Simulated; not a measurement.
# The band structure of BaTe by PBEsol, RPBE and r²SCAN

BaTe, cubic, space group Fm3̄m (No. 225); a = 6.820 Å. The same cell and path were run with PBEsol, RPBE and r²SCAN. Each set has its zero at its own valence-band top.

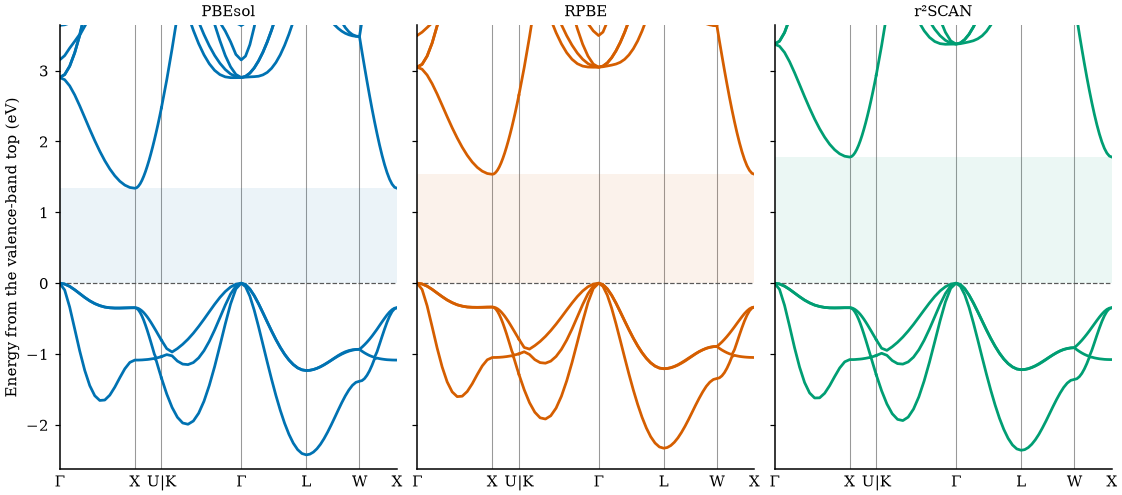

| functional | gap on the path (eV) | smallest vertical gap (eV) | valence top | conduction bottom |
| --- | --- | --- | --- | --- |
| PBEsol | 1.34 | 1.69 | Γ | X |
| RPBE | 1.54 | 1.87 | Γ | X |
| r²SCAN | 1.78 | 2.13 | Γ | X |

r²SCAN gives the widest gap on this path, 1.78 eV, and PBEsol the narrowest, 1.34 eV: 0.44 eV apart. Both band edges stay at the same points. Spin–orbit coupling is left out; with Te in the crystal it would split and shift some of these bands, gaps included.

Unless a measurement is named, the values are calculated.

Run times and hardware (SCF, bands and DOS, BaTe, 2 atoms, k-mesh 8×8×8, dense mesh 12×12×12), all on 2 threads of Arm Neoverse V2, shared host:

| level | cutoff | wall time |
| --- | --- | --- |
| PBEsol | 420 eV | 6.2 s |
| RPBE | 420 eV | 6.2 s |
| r2SCAN | 500 eV | 11 s |
